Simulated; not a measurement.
The Cu³⁺ ion in the configuration [Ar] 3d8. Theory: scalar-relativistic Kohn-Sham, PBE, spin-unpolarised, spherical densities, point nucleus (computed with the in-house radial solver).

Wanted: the electron density ρ(r) on a logarithmic scale.

The density falls from 17000 electrons/bohr³ at the inner end (r = 0.0017 bohr) to 0.001 at r = 2.65 bohr, a common measure of the size of an atom or ion. The steps in the slope mark the shells; the radial density has its minima at 0.078 and 0.38 bohr.

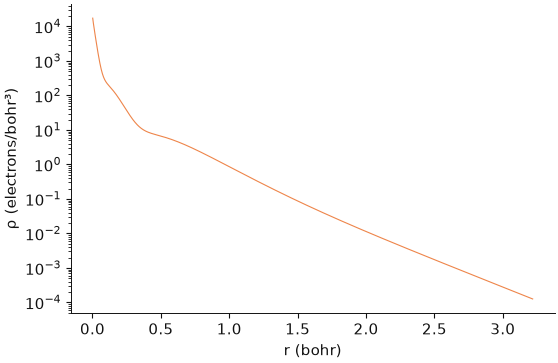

The run behind this took 0.09 s on one thread (processor not recorded).
